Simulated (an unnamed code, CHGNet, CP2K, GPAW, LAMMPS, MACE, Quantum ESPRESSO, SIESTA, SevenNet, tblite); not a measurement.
# Which run comes nearest? Liquid 67SiO2-18Na2O-15SrO (mol %) at 3000 K (111 atoms)

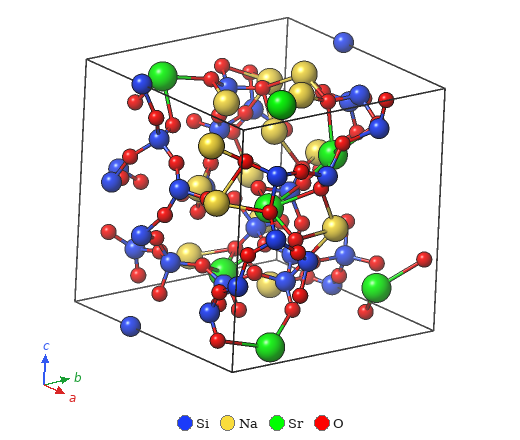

The cell (silicon blue, sodium yellow, strontium green, oxygen red). Bonds to atoms that aren't drawn are left out. Some periodic images of atoms are drawn too.

Density of this cell: 2.28 g/cm³. The cell holds 111 atoms: 26 Si, 14 Na, 6 Sr and 65 O. Cell: a = 12.399 Å, b = 12.399 Å, c = 12.399 Å, α = 90.0°, β = 90.0°, γ = 90.0°. 111 atoms (26 Si, 14 Na, 6 Sr, 65 O) placed at random at 2.73 g/cm³, melted at 4000 K for 10 ps at fixed volume with the Morse and Coulomb pair potential with partial charges (Pedone, Malavasi, Menziani, Cormack and Segre, J. Phys. Chem. B 110, 11780 (2006)). Snapshot at the end of a hold of 10 ps at 3000 K and zero pressure.

Geometry: as built.

The reference, a calculation:

* method: Kohn-Sham DFT, PBE, SSSP efficiency 1.3.0 pseudopotentials, plane waves (Quantum ESPRESSO 7.5); sssp-pbe-1.3.0-efficiency, cutoffs 60/480 Ry, Γ point
* r.m.s. force component: 3.492 eV/Å
* longest force: 17.44 eV/Å
* pressure: 4.68 GPa
* time: 7.2 min on 4 MPI ranks of Arm Neoverse V1, shared host
* CPU time: 29 min

Runs, in no order:
A. CP2K PBE, SZV-MOLOPT-SR, 1200/60 Ry, diagonalisation: Kohn-Sham DFT, PBE, GTH-PBE pseudopotentials, Gaussian and plane waves, SZV-MOLOPT-SR-GTH, diagonalisation
B. SIESTA PBE, SZP, shift 0.01 Ry, mesh 500 Ry: Kohn-Sham DFT, PBE, PseudoDojo 0.4.1 norm-conserving pseudopotentials (converted to PSML), numerical atomic orbitals (SZP), diagonalisation
C. GPAW PBE, LCAO dzp, h 0.18 Å: Kohn-Sham DFT, PBE, PAW, atomic orbitals (dzp)
D. CP2K PBE, DZVP-MOLOPT-SR, 1200/60 Ry, diagonalisation: Kohn-Sham DFT, PBE, GTH-PBE pseudopotentials, Gaussian and plane waves, DZVP-MOLOPT-SR-GTH, diagonalisation

Q: Order them from the smallest to the largest r.m.s. force difference.

D, C, B, A.

```tsv
run	Δ force, r.m.s. (meV/Å)	share of r.m.s. force (%)
D. CP2K PBE, DZVP-MOLOPT-SR, 1200/60 Ry, diagonalisation	195	5.58
C. GPAW PBE, LCAO dzp, h 0.18 Å	447	12.8
B. SIESTA PBE, SZP, shift 0.01 Ry, mesh 500 Ry	719	20.6
A. CP2K PBE, SZV-MOLOPT-SR, 1200/60 Ry, diagonalisation	1471	42.1
```

The network of bonds at the start is that of the classical potential that made the cell, and needn't be the one that DFT or experiment would give. The electronic-structure runs sample only Γ, in a cell whose shortest periodic width is 12 Å.

[Logs are printed without paths, hosts, clocks, repeated set-up lines and the standing remarks that a program may print on its own settings, such as how far it seeks lower states.]

[Hosts, paths, dates, database ids (printed as entryN), source tags and the programs' standing remarks are cut or masked in the printed files.]
